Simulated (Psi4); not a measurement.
# H2O (water) at B2PLYP/aug-cc-pVTZ (density fitting for correlation)

What is the vertical singlet–triplet gap of H2O (water) at B2PLYP/aug-cc-pVTZ (density fitting for correlation)? 

The calculation is run with Psi4 1.11.

1 further run of the same task is left out (it didn't finish).

**Experimental background.**

The water molecule has been measured as vapour, isolated in solid neon, and enclosed singly in $\mathrm{C_{60}}$, where the cage alters its properties.

Infrared absorption of solid $\mathrm{H_2O@C_{60}}$ at 5 K puts the bending fundamental $\nu_2$ at $1569.2\ \mathrm{cm^{-1}}$ for ortho and $1571.0\ \mathrm{cm^{-1}}$ for para water, and the symmetric stretch $\nu_1$ at $3573.2$ and $3573.7\ \mathrm{cm^{-1}}$ respectively [2]. The antisymmetric stretch $\nu_3$, an average of two rovibrational lines, is $3659.6\ \mathrm{cm^{-1}}$ [2]. Combination bands lie at $5205.2$ ($\nu_2+\nu_3$), $6716.6$ ($2\nu_2+\nu_3$, 10 K) and $7065.8\ \mathrm{cm^{-1}}$ ($\nu_1+\nu_3$) [2]. The overtones $2\nu_2$, $3105.5\ \mathrm{cm^{-1}}$ at 10 K, and $2\nu_1$, $7027.0\ \mathrm{cm^{-1}}$, are estimates from para lines less their rotational energy [2]. Relative to free water, the cage lowers the bend and its overtone by 1.6% and the other frequencies by about 2.4% [2]. In solid neon at 6.5 K, a water band in the bending region appears at $1595.9\ \mathrm{cm^{-1}}$ [3]. Anharmonicity places the fundamentals of free water below its harmonic wavenumbers, by roughly $180\ \mathrm{cm^{-1}}$ for the stretches and $50\ \mathrm{cm^{-1}}$ for the bend, and the cage shift is additional.

The caged molecule also absorbs at $110\ \mathrm{cm^{-1}}$ through quantised motion of its centre of mass [2]. Fitted ground-state rotational constants, which absorb translation–rotation coupling, are $A=24.15\pm0.17$, $B=15.3\pm0.8$ and $C=8.48\pm0.07\ \mathrm{cm^{-1}}$ [2]. The dipole moment is $0.50\pm0.05$ D from infrared intensities, against $0.51\pm0.05$ D from earlier dielectric measurements [2]. Both are about a quarter of the free-molecule value, a reduction ascribed to the opposing dipole induced in the cage [2].

For $\mathrm{H_2{}^{17}O}$ vapour at 0.1–0.3 Pa, Lamb-dip spectroscopy gives $216698971.73\pm0.02$ MHz for the $1_{11}\leftarrow0_{00}$ line of the $(200)\leftarrow(000)$ overtone, with hyperfine structure removed [4]. This is a single rovibrational line, not the band origin. The $^{17}\mathrm{O}$ quadrupole coupling constants in the excited (200) state are $\chi_{aa}=-8.86\pm0.09$ and $\chi_{bb}=-1.86\pm0.14$ MHz, with $3\sigma$ uncertainties [4].

Electron impact gives an appearance energy of $12.6\pm0.5$ eV for $\mathrm{H_2O^+}$, measured on residual water from a copper carboxylate sample [5]. Emission from excited $\mathrm{H_2O^+}$ in high bending levels begins at $15.8\pm0.3$ eV, compared with an earlier $15.0\pm0.5$ eV [1]; these are not lowest ionisation energies.

Dissociation to $\mathrm{OH}(A\,^2\Sigma^+)$ has an emission threshold of $9.4\pm0.3$ eV, just above the thermochemical minimum, while an earlier measurement gave $9.0\pm0.3$ eV [1]. The two agree within their uncertainties. Balmer-$\alpha$ emission from the hydrogen fragment starts at $17.74\pm0.3$ eV, and emission from $\mathrm{OH^+}(A\,^3\Pi)$ at about $23.0\pm0.3$ eV [1]. The latter exceeds its thermochemical minimum by more than 1 eV, so it is better read as an onset of detectable emission than as a reaction energy.

Sources

[1] "Diagnostics of collisions between electrons and water molecules in near-ultraviolet and visible wavelengths" (2019, arXiv:1909.08878)
[2] "Infrared spectroscopy of endohedral water in C$_{60}$" (2021, arXiv:2102.06389)
[3] "Separate silicate and carbonaceous solids formed from mixed atomic and molecular species diffusing in neon ice" (2020, arXiv:2002.10728)
[4] "Hyperfine-Resolved Near-Infrared Spectra of H217O" (2021, doi:10.1021/acs.jpca.1c05681)
[5] "Electron interaction with copper(II) carboxylate compounds" (2018, doi:10.3762/bjnano.9.38)

This is context; the session makes no direct comparison.

## 1. The structure to begin with

The species is H2O (3 atoms), meant as a singlet with charge 0. As SMILES, `O`. The shape is that of a PBE0-D4/def2-TZVP optimisation.

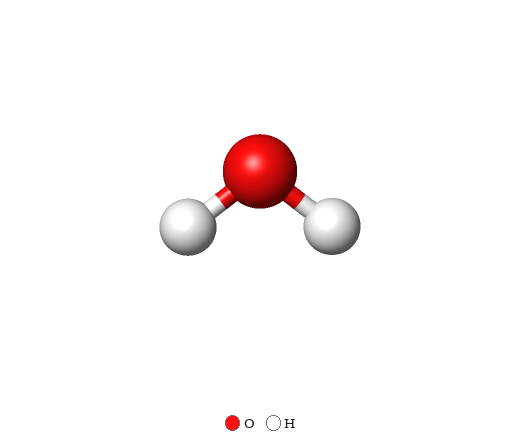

The structure, seen from a chosen angle (oxygen red, hydrogen white).

## 2. The energy at B2PLYP/aug-cc-pVTZ (density fitting for correlation)

Input file job.inp:

```
memory 1600 mb

molecule {
  0 1
  O
  H 1 0.959561
  H 1 0.959519 2 105.05009
  symmetry c1
  no_reorient
  no_com
}

set {
  puream               true
  e_convergence        1e-09
  d_convergence        1e-08
  scf_type             pk
  dft_radial_points    99
  dft_spherical_points 590
  num_frozen_docc      1
}

energy_value, wavefunction = energy("b2plyp/aug-cc-pVTZ", return_wfn=True)
```

Command:

```bash
$ psi4 job.inp job.out -n 1
```

job.out:

```text
[...]
  Running in c1 symmetry.
[...]
  Nuclear repulsion =    9.171301060888933
[...]
  Multiplicity = 1
[...]
  Nalpha       = 5
  Nbeta        = 5
[...]
    Number of basis functions: 92
[...]
   @RKS iter   1:   -76.19876990787222   -3.38345e-01   6.59279e-03 DIIS/ADIIS
[...]
   @RKS iter   9:   -76.32851377577391   -3.36797e-12   1.66185e-09 DIIS
[...]
    Orbital Energies [Eh]
    ---------------------
    Doubly Occupied:
       1A    -19.736214     2A     -1.158481     3A     -0.614610
       4A     -0.475399     5A     -0.400798
[...]
  @RKS Final Energy:   -76.32851377577391
   => Energetics <=
    Nuclear Repulsion Energy =              9.1713010608889327
    One-Electron Energy =                -123.0171678652563685
    Two-Electron Energy =                  41.9844843289223846
    DFT Exchange-Correlation Energy =      -4.4671313003288615
    Empirical Dispersion Energy =           0.0000000000000000
    VV10 Nonlocal Energy =                  0.0000000000000000
    Total Energy =                        -76.3285137757739136
[...]
 Multipole Moments:
 ------------------------------------------------------------------------------------
     Multipole            Electronic (a.u.)      Nuclear  (a.u.)        Total (a.u.)
 ------------------------------------------------------------------------------------
 L = 1.  Multiply by 2.5417464519 to convert [e a0] to [Debye]
 Dipole X            :          0.1755976           -0.7711998           -0.5956022
 Dipole Y            :          0.1346361           -0.5912620           -0.4566258
 Dipole Z            :          0.0000000            0.0000000            0.0000000
 Magnitude           :                                                    0.7504993
[...]
```

Wall time 5.7 s (1 thread of Intel Xeon 6975P-C (Granite Rapids), shared host); peak memory 0.82 GiB.

## 3. The triplet

Input file job.dat:

```
memory 1600 MB

molecule mol {
  0 3
  O     -0.57202010     0.37832317    -0.26569549
  H      0.88155724     1.03632581     0.59583065
  H     -0.30953714    -1.41464898    -0.33013515
  units bohr
  symmetry c1
}

set basis aug-cc-pVTZ
set reference uks
set puream true
set e_convergence 1e-09
set d_convergence 1e-08
set scf_type pk
set dft_radial_points 99
set dft_spherical_points 590
set num_frozen_docc 1
set maxiter 100

E, wfn = energy('b2plyp', return_wfn=True)
```

Command:

```bash
$ psi4 job.dat job.out -n 1
```

job.out:

```text
[...]
  Running in c1 symmetry.
[...]
  Nuclear repulsion =    9.171300737834468
[...]
  Multiplicity = 3
[...]
  Nalpha       = 6
  Nbeta        = 4
[...]
    Number of basis functions: 92
[...]
   @UKS iter   1:   -76.06921539195204   -2.08791e-01   1.99883e-03 ADIIS/DIIS
[...]
   @UKS iter  10:   -76.08269043739081   -5.30065e-12   2.42605e-09 DIIS
[...]
   @S^2 Observed:                2.003361988E+00
[...]
    Orbital Energies [Eh]
    ---------------------
    Alpha Occupied:
       1A    -19.998561     2A     -1.413336     3A     -0.812503
       4A     -0.707427     5A     -0.697060     6A     -0.152872
    Alpha Virtual:
       7A     -0.001700     8A      0.048109     9A      0.062373
      10A      0.079249    11A      0.092224    12A      0.133673
      13A      0.157170    14A      0.178160    15A      0.201633
      16A      0.201700    17A      0.302068    18A      0.306527
      19A      0.329389    20A      0.452125    21A      0.495156
      22A      0.542971    23A      0.551213    24A      0.559550
      25A      0.669529    26A      0.672724    27A      0.689965
[...]
  @UKS Final Energy:   -76.08269043739081
   => Energetics <=
    Nuclear Repulsion Energy =              9.1713007378344678
    One-Electron Energy =                -120.8884327578308415
    Two-Electron Energy =                  40.0203460692082373
    DFT Exchange-Correlation Energy =      -4.3859044866026888
    Empirical Dispersion Energy =           0.0000000000000000
    VV10 Nonlocal Energy =                  0.0000000000000000
    Total Energy =                        -76.0826904373908093
[...]
 Multipole Moments:
 ------------------------------------------------------------------------------------
     Multipole            Electronic (a.u.)      Nuclear  (a.u.)        Total (a.u.)
 ------------------------------------------------------------------------------------
 L = 1.  Multiply by 2.5417464519 to convert [e a0] to [Debye]
 Dipole X            :         -1.2603075            0.8318109           -0.4284966
 Dipole Y            :          0.7610556           -0.5024246            0.2586309
 Dipole Z            :          0.0000000           -0.0000000            0.0000000
 Magnitude           :                                                    0.5004990
[...]
```

It took 8.4 s on 1 thread of Intel Xeon 6975P-C (Granite Rapids), shared host; peak memory 0.83 GiB.

## 4. What came out

At B2PLYP/aug-cc-pVTZ (density fitting for correlation), 1 core orbital frozen:

```
                                                         quantity         value
                                            singlet: total energy  -76.41460 Eh
                       singlet: HOMO energy (SCF part's orbitals)     -10.91 eV
                       singlet: LUMO energy (SCF part's orbitals)       0.05 eV
                     singlet: HOMO–LUMO gap (SCF part's orbitals)      10.96 eV
                                            triplet: total energy  -76.15066 Eh
triplet: HOMO energy (SCF part's orbitals) (highest over α and β)      -4.16 eV
                                                    triplet: ⟨S²⟩         2.003
                 vertical energy of the triplet above the singlet      7.182 eV
```

At this shape the triplet lies 7.18 eV (166 kcal/mol) above the singlet.
